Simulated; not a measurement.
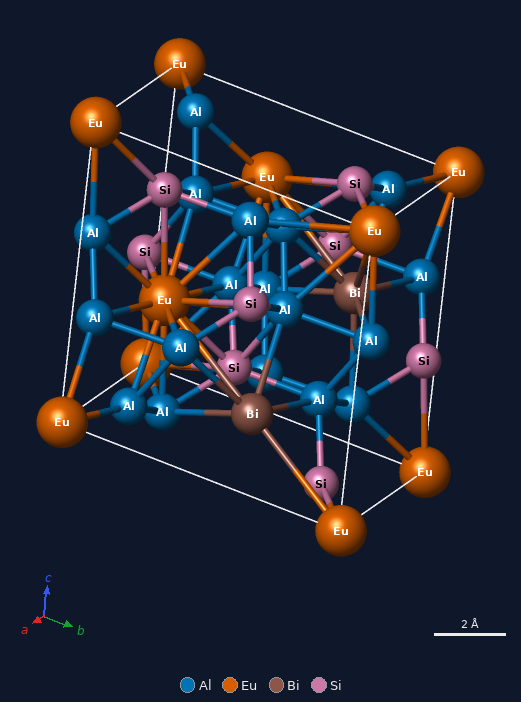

Figure 1. The structure (ball-and-stick view of the cell of the calculation, seen slightly off an axis). An atom can appear more than once, as a periodic image.

# Run report: Eu$_{3}$Al$_{15}$Bi$_{2}$Si$_{5}$, single-point calculation (part 1 of 2)

System: Eu$_{3}$Al$_{15}$Bi$_{2}$Si$_{5}$ (25 atoms in the cell).
Method: DFT PBE, scalar-relativistic, plane waves, PAW, spin-polarised.

The structure derives from a Materials Project entry. It belongs to a series of runs on one base structure; here: search for the state of the open shells. Figures and captions count atoms from 1; the log counts them from 0 in places.

Input file
```yaml
crystal:
  lattice:
    - [6.4310357442, -2.1436785814, 5.5434714013]
    - [-2.1436785814, -6.4310357442, -5.5434714013]
    - [2.1436785814, 6.4310357442, -5.5434714013]
  atoms:
    - { symbol: Al, position: [0.2963336674, 0.3474714195, 0.4468603058] }
    - { symbol: Al, position: [0.704056982, 0.1511906156, 0.0493846648] }
    - { symbol: Al, position: [0.9003365009, 0.5492860142, 0.8517096711] }
    - { symbol: Al, position: [0.0975275473, 0.9466326779, 0.6489471413] }
    - { symbol: Al, position: [0.5005814881, 0.7475307964, 0.2479107007] }
    - { symbol: Al, position: [0.6982663245, 0.6489871746, 0.550667466] }
    - { symbol: Al, position: [0.0971783022, 0.4448795285, 0.1478995856] }
    - { symbol: Al, position: [0.3061233843, 0.8533853392, 0.9495021924] }
    - { symbol: Al, position: [0.5004454783, 0.2439694325, 0.7505172186] }
    - { symbol: Al, position: [0.8987290951, 0.0526364773, 0.3466080262] }
    - { symbol: Al, position: [0.3981762807, 0.1871319553, 0.9844733315] }
    - { symbol: Al, position: [0.8039111658, 0.987027504, 0.5881684994] }
    - { symbol: Al, position: [0.0007130892, 0.3870764411, 0.3882088295] }
    - { symbol: Al, position: [0.1987936315, 0.784197511, 0.1873860696] }
    - { symbol: Al, position: [0.6000732107, 0.5861954096, 0.7864650926] }
    - { symbol: Eu, position: [0.5963935644, 0.2047719889, 0.4013895506], spin: -6.0 }
    - { symbol: Eu, position: [-0.0022728372, 0.0072931964, 0.0015018002], spin: -6.0 }
    - { symbol: Eu, position: [0.2017065221, 0.4056223233, 0.8071356341], spin: -6.0 }
    - { symbol: Bi, position: [0.3969673235, 0.802135933, 0.6029375433] }
    - { symbol: Bi, position: [0.8023999916, 0.6049365435, 0.2071108314] }
    - { symbol: Si, position: [0.4029698576, 0.4187209506, 0.2166607391] }
    - { symbol: Si, position: [0.7981536701, 0.2161370258, 0.8132266919] }
    - { symbol: Si, position: [0.9985484845, 0.6102645592, 0.613891993] }
    - { symbol: Si, position: [0.1987771754, 0.0130689497, 0.4142498203] }
    - { symbol: Si, position: [0.6000769648, 0.8149775088, 0.0112357035] }
basis:
  ecutwfc: 420
kpoints:
  mp_grid: { grid: [1, 1, 1], shift: [0.0, 0.0, 0.0] }
hamiltonian:
  xc: pbe
scf:
  occupations: { method: gaussian, width: 0.05 }
output:
  forces: true
  stress: true
  eigenvalues: true
  populations: true
  hubbard: { sites: [{ species: Eu, l: f }] }
magnetization:
  spin_polarized: true
```

Run on 8 threads of Arm Neoverse V2, 24 GiB of memory available, shared host.

Launch command:
```bash
dft run input.yaml --threads 8 --pin off --max-ram 14336MiB --backend cpu --events-out ev --progress --plain --runs-dir out
```

The program's output
```
Warning: where an SCF of this run starts from atoms to list the orders of its open shells, Eu (sites 15, 16, 17, from 0) starts with -6.32 μB on its 4f shell, in the place of the -6.00 μB that the deck gives it: an open f shell starts with all that it can hold by Hund's first rule. To start from spheres of the given moment, type scf.initial_density.shell_occupations: []
Eu: projections on atomic orbitals take those of the free atom [Kr 4d10] 4f7 5s2 5p6 5d0 6s2, of charge +0.00 (hamiltonian.pseudopotentials.projection_atoms); the dataset's partial waves leave at most 1.0e-3 of an orbital's norm unspanned inside its sphere
Engine: dft, aarch64-unknown-linux-gnu
Pseudopotentials: kind: paw
Pseudopotential: Al, paw, valence charge 3, recommended cutoff 420 eV (normal), Al.paw
Pseudopotential: Eu, paw, valence charge 17, recommended cutoff 420 eV (normal), Eu.paw
Pseudopotential: Bi, paw, valence charge 15, recommended cutoff 420 eV (normal), Bi.paw
Pseudopotential: Si, paw, valence charge 4, recommended cutoff 420 eV (normal), Si.paw
Functional definition: PBE
  parameter kappa = 0.804
  parameter beta = 0.06672455060314922
  exchange = pbe_x(kappa = kappa, mu = beta*pi^2/3)
  correlation = pbe_c(beta = beta)
Crystal: 25 atoms, lattice volume = 509.485 Å³
Basis set: ecut = 420 eV, 9951 PW (Γ), exchange–correlation on 120×120×120 points (8 copies of the dense FFT grid, shifted against one another)
Bands: 107, of which v1, the nominal top of the filled ones, is band 73 counted from 1 (72 counted from 0)
Symmetry: 1 space group operations
Space group: P1 (ITA 1), of the structure as read, at distance tolerance 8.0e-5 Å
Magnetic group: BNS 1.1 (UNI 1), of the structure as read, at distance tolerance 8.0e-5 Å
k-points: 1
Non-local potential: Al, projectors of the file, l = 0: 2, l = 1: 2, l = 2: 1
Non-local potential: Eu, projectors of the file, l = 0: 3, l = 1: 2, l = 2: 2, l = 3: 3
Non-local potential: Bi, projectors of the file, l = 0: 2, l = 1: 2, l = 2: 2, l = 3: 2
Non-local potential: Si, projectors of the file, l = 0: 2, l = 1: 2, l = 2: 2
PAW form: soft (Blöchl's): semilocal exchange-correlation on the pseudo side does not see the compensation charge
PAW one-centre angular grid: Al, 110 points (default); XC on 64 Gauss nodes
PAW one-centre angular grid: Eu, 590 points (default); XC on 64 Gauss nodes
PAW one-centre angular grid: Bi, 590 points (default); XC on 64 Gauss nodes
PAW one-centre angular grid: Si, 110 points (default); XC on 64 Gauss nodes
Initial density: superposition of atomic densities (chi_scale 0.1, normalization cell)
Starting moments: Σ|m| = 18 μB on 3 of 25 sites
Initial wavefunctions: pseudopotential atomic-orbital guess
Functional: x = pbe(κ = 0.804, μ = 0.2195149727645171), c = pbe(β = 0.06672455060314922)
SCF iter   1: F=—  HF=-62336.324422 eV  |F-HF|=—  |Δ(HF+E_count)|=         —  Δρ=2.17e-2 (↑1.78e-2 ↓2.17e-2)  dr2=1.13e1  dr2_m=8.20e-1  M=-20.432 μB ∫|m|=20.558 μB  β_m=0.30  ethr=3.10e-3  ⟨swp⟩=7.0  Hψ=969  notcnv=0
Mixer restart at iter 1: flushing history
preconditioner: auto → Kerker (q_TF=auto, 2.215 Å⁻¹)  [metal: Δε(μ)=0.041 eV  Ē_g=6.168 eV  σ=0.050 eV  W_gap=0.40  n_scr=86 (ndim 8)  ℏωp=16.6 eV  f_vac=0.000  D(μ)=49.60/eV (n_scr^D=618)]
spin=Collinear: Kerker preconditioning applied to the charge; magnetization (m = ρ↑ − ρ↓) channel mixes plain (no charge-response kernel on spin).
SCF iter   2: F=—  HF=-62335.905884 eV  |F-HF|=—  |Δ(HF+E_count)|=   4.19e-1  Δρ=1.52e-2 (↑1.35e-2 ↓1.52e-2)  dr2=6.41e0  dr2_m=3.78e-1  M=-20.650 μB ∫|m|=20.813 μB  β_m=0.64  ethr=3.10e-3  ⟨swp⟩=2.5  Hψ=282  notcnv=0  defer=31
SCF iter   3: F=—  HF=-62335.661270 eV  |F-HF|=—  |Δ(HF+E_count)|=   2.45e-1  Δρ=1.08e-2 (↑3.11e-3 ↓1.08e-2)  dr2=6.73e-1  dr2_m=1.37e-1  M=-21.854 μB ∫|m|=22.083 μB  β_m=0.55  ethr=3.10e-3  ⟨swp⟩=3.0  Hψ=338  notcnv=0  defer=35
SCF iter   4: F=—  HF=-62335.910136 eV  |F-HF|=—  |Δ(HF+E_count)|=   2.49e-1  Δρ=4.09e-3 (↑2.33e-3 ↓4.09e-3)  dr2=1.87e-1  dr2_m=1.85e-2  M=-22.177 μB ∫|m|=22.382 μB  β_m=0.77  ethr=4.61e-4  ⟨swp⟩=4.0  Hψ=431  notcnv=0  defer=38
SCF iter   5: F=—  HF=-62336.136756 eV  |F-HF|=—  |Δ(HF+E_count)|=         —  Δρ=2.84e-3 (↑1.69e-3 ↓2.84e-3)  dr2=8.60e-2  dr2_m=1.41e-2  M=-23.370 μB ∫|m|=23.517 μB  β_m=0.77  ethr=1.28e-4  ⟨swp⟩=3.5  Hψ=418  notcnv=0  defer=38
Mixer restart at iter 5: flushing history
SCF iter   6: F=—  HF=-62336.219140 eV  |F-HF|=—  |Δ(HF+E_count)|=   8.24e-2  Δρ=1.23e-3 (↑1.23e-3 ↓9.34e-4)  dr2=3.02e-2  dr2_m=2.96e-3  M=-23.663 μB ∫|m|=23.818 μB  β_m=0.86  ethr=5.89e-5  ⟨swp⟩=3.5  Hψ=420  notcnv=0  defer=37
SCF iter   7: F=—  HF=-62336.230321 eV  |F-HF|=—  |Δ(HF+E_count)|=   1.12e-2  Δρ=1.96e-3 (↑7.56e-4 ↓1.96e-3)  dr2=3.77e-2  dr2_m=4.91e-3  M=-23.853 μB ∫|m|=24.024 μB  β_m=0.55  ethr=2.07e-5  ⟨swp⟩=2.0  Hψ=329  notcnv=0  defer=37
SCF iter   8: F=—  HF=-62336.240017 eV  |F-HF|=—  |Δ(HF+E_count)|=   9.70e-3  Δρ=2.41e-4 (↑2.41e-4 ↓2.30e-4)  dr2=1.91e-3  dr2_m=5.90e-5  M=-23.955 μB ∫|m|=24.146 μB  β_m=0.81  ethr=2.07e-5  ⟨swp⟩=3.5  Hψ=401  notcnv=0  defer=37
SCF iter   9: F=—  HF=-62336.241242 eV  |F-HF|=—  |Δ(HF+E_count)|=   1.23e-3  Δρ=1.09e-4 (↑7.12e-5 ↓1.09e-4)  dr2=2.40e-4  dr2_m=1.01e-5  M=-23.961 μB ∫|m|=24.157 μB  β_m=0.91  ethr=1.31e-6  ⟨swp⟩=2.0  Hψ=354  notcnv=0  defer=37
SCF iter  10: F=—  HF=-62336.241265 eV  |F-HF|=—  |Δ(HF+E_count)|=   2.23e-5  Δρ=3.33e-5 (↑2.72e-5 ↓3.33e-5)  dr2=2.66e-5  dr2_m=1.15e-6  M=-23.962 μB ∫|m|=24.158 μB  β_m=0.95  ethr=1.64e-7  ⟨swp⟩=2.0  Hψ=356  notcnv=0  defer=37
SCF iter  11: F=—  HF=-62336.244282 eV  |F-HF|=—  |Δ(HF+E_count)|=   3.02e-3  Δρ=2.20e-5 (↑5.37e-6 ↓2.20e-5)  dr2=2.79e-6  dr2_m=5.41e-7  M=-23.961 μB ∫|m|=24.157 μB  β_m=0.83  ethr=1.82e-8  ⟨swp⟩=2.0  Hψ=350  notcnv=0  defer=37
SCF iter  12: F=—  HF=-62336.244281 eV  |F-HF|=—  |Δ(HF+E_count)|=   5.53e-7  Δρ=1.20e-5 (↑3.46e-6 ↓1.20e-5)  dr2=1.16e-6  dr2_m=1.52e-7  M=-23.961 μB ∫|m|=24.157 μB  β_m=0.73  ethr=1.91e-9  ⟨swp⟩=2.0  Hψ=321  notcnv=0  defer=37
SCF iter  13: F=—  HF=-62336.244282 eV  |F-HF|=—  |Δ(HF+E_count)|=   1.58e-7  Δρ=4.36e-6 (↑1.72e-6 ↓4.36e-6)  dr2=2.44e-7  dr2_m=1.96e-8  M=-23.961 μB ∫|m|=24.157 μB  β_m=0.86  ethr=7.94e-10  ⟨swp⟩=2.0  Hψ=249  notcnv=0  defer=37
SCF iter  14: F=—  HF=-62336.244282 eV  |F-HF|=—  |Δ(HF+E_count)|=   5.44e-8  Δρ=1.44e-6 (↑4.62e-7 ↓1.44e-6)  dr2=2.12e-8  dr2_m=2.01e-9  M=-23.961 μB ∫|m|=24.157 μB  β_m=0.89  ethr=1.67e-10  ⟨swp⟩=2.0  Hψ=356  notcnv=0  defer=37
SCF iter  15: F=—  HF=-62336.244282 eV  |F-HF|=—  |Δ(HF+E_count)|=   8.61e-9  Δρ=9.36e-7 (↑2.07e-7 ↓9.36e-7)  dr2=5.82e-9  dr2_m=1.01e-9  M=-23.961 μB ∫|m|=24.157 μB  β_m=0.70  ethr=1.45e-11  ⟨swp⟩=2.0  Hψ=362  notcnv=0  defer=37
SCF iter  16: F=-62336.244282 eV  HF=-62336.244282 eV  |F-HF|=5.90e-9  |Δ(HF+E_count)|=  4.58e-10  Δρ=9.83e-7 (↑1.61e-7 ↓9.83e-7)  dr2=5.60e-9  dr2_m=1.14e-9  M=-23.961 μB ∫|m|=24.157 μB  ethr=3.99e-12  ⟨swp⟩=13.5  Hψ=1218  notcnv=0
SCF 1 converged in 16 iterations: F = -62336.244282 eV  dr2 = 5.60e-9
  greatest PAW one-centre occupation: 1.000 electrons in one spin orbital (limit 2), on the Eu atom at site 15 (counted from 0), in its partial waves of l = 0
```

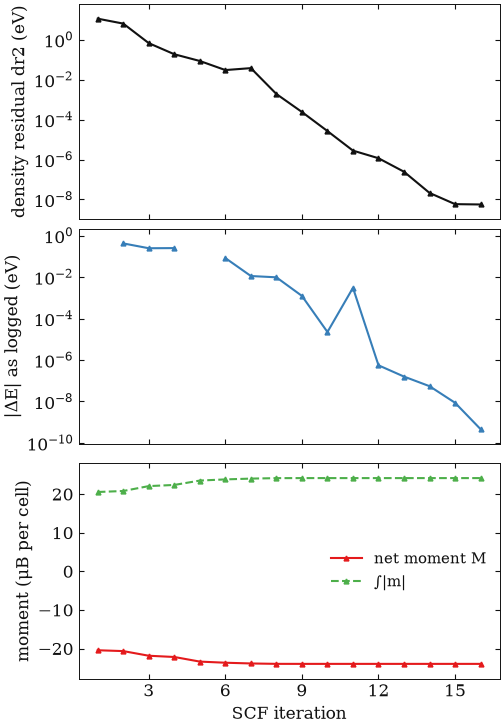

Figure 2. Convergence of the self-consistent field: density residual dr2, size of the energy change and magnetic moment against the SCF iteration. The residual falls almost steadily, with no more than small rises. The net moment goes from −20.4 to −24.0 μB per cell.

```
SCF converged after 16 iterations
Magnetization: -23.9608 μB (61.0196 up, 84.9804 down)
Absolute magnetization: 24.1685 μB (∫|ρ↑−ρ↓|, with the PAW one-centre terms)
Spin contamination: 0.0752 ħ² per cell (⟨S²⟩ above its minimum at these occupations)
Per-site moments (μB) at R_I (Å): [(-0.03633988483956028, 1.0764786401293382), (-0.035860382623801035, 1.0706145513398213), (-0.034519104283677604, 1.067806834115419), (-0.04081753083337309, 1.0698197069878135), (-0.03755884985328678, 1.0616023737904392), (-0.04073783124725215, 1.0697182882765106), (-0.0585341973146952, 1.0735099626255638), (-0.02455141257305312, 1.0663168229888065), (-0.03703420172084624, 1.0575162054898648), (-0.02403755294120183, 1.06985809660815), (-0.007238993520337731, 1.04963467149956), (-0.006943241537540676, 1.0518869053024236), (-0.012730042307915322, 1.0314169800741866), (-0.01444214348563438, 1.0421741852658426), (-0.03304599503312103, 1.0371828730127781), (-6.866197112488788, 1.3396150459336276), (-6.822230898904548, 1.3407108828078607), (-6.827857361914615, 1.3421378683915148), (-0.2515934739928741, 1.3393906582628645), (-0.2595539813814897, 1.3397591765501997), (-0.003998869590005893, 1.04963467149956), (-0.003946994873887729, 1.0518869053024236), (-0.017445462779485707, 1.0314169800741866), (-0.019906149383482695, 1.0421741852658426), (-0.02461586253743807, 1.0371828730127781)]
Free energy (F): -62336.244282 eV
Harris-Foulkes:  -62336.244282 eV  (|F-HF|=5.90e-9)
Internal energy: -62336.233807 eV  (E = F + TS)
E sigma→0 (E₀):  -62336.239044 eV
Entropy (-TS):   -0.010475 eV (-0.419 meV/atom)
Fermi energy:    8.689789 eV
--- Per-component energies (eV) ---
  E_band       = -122.548269
  E_kinetic    = 2203.826691
  E_local      = -10870.914804  (includes V_loc(G=0)·N_el)
  E_nonlocal   = 2811.540551
  E_hartree    = 4297.030299
  E_xc         = -1710.132416
  E_vxc        = -1569.970279  (∫ρ·V_xc dr)
  E_paw        = -50054.299582  (= ΣΔE_a)
  E_vpaw       = -1291.084937  (= ΣTr[D̂ρ^β])
  E_aug_tail   = -0.000860  (compensation charges beyond the density's cutoff)
  E_ewald      = -9013.283685
  E_smearing   = -0.010475  (= −TS)
  E_closure    = -0.000000  (closes the sum)
  Σ components = -62336.244282   (vs F -62336.244282, Δ=0.00e0)
```

Cost: the PBE single point behind this (25 atoms in its input) needed 3.9 s of wall time on 8 threads of Arm Neoverse V2. The machine was shared with other jobs. The program was a development build.
